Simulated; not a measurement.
# How the 6p states of Pb change at the (110) surface

A free-standing slab of Pb with (110) faces, 8 atomic layers thick. Computed with PBEsol (a plane-wave cutoff of 420 eV and 8 × 10 × 1 k-points). Curves are smoothed (Gaussian, σ = 0.15 eV).

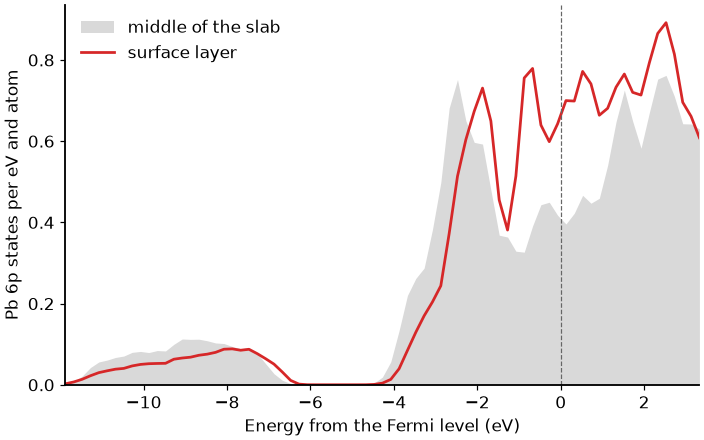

In the range drawn the filled Pb 6p states of a surface atom lie at −2.50 eV on average, those of an atom in the middle of the slab at −3.22 eV. At the Fermi level the surface atom has 0.66 Pb 6p states per eV, the inner one 0.41.

Spin–orbit coupling is left out. It splits the 6p states of Pb by over 1 eV, so the real states there look different. So thin a slab has no true bulk in its middle.

Measured cost: 46 s on 4 threads of Arm Neoverse V1, shared host (SCF, states at listed k-points, fields at the nuclei and DOS, PBEsol, Pb, 8 atoms, k-mesh 8×10×1, cutoff 420 eV).
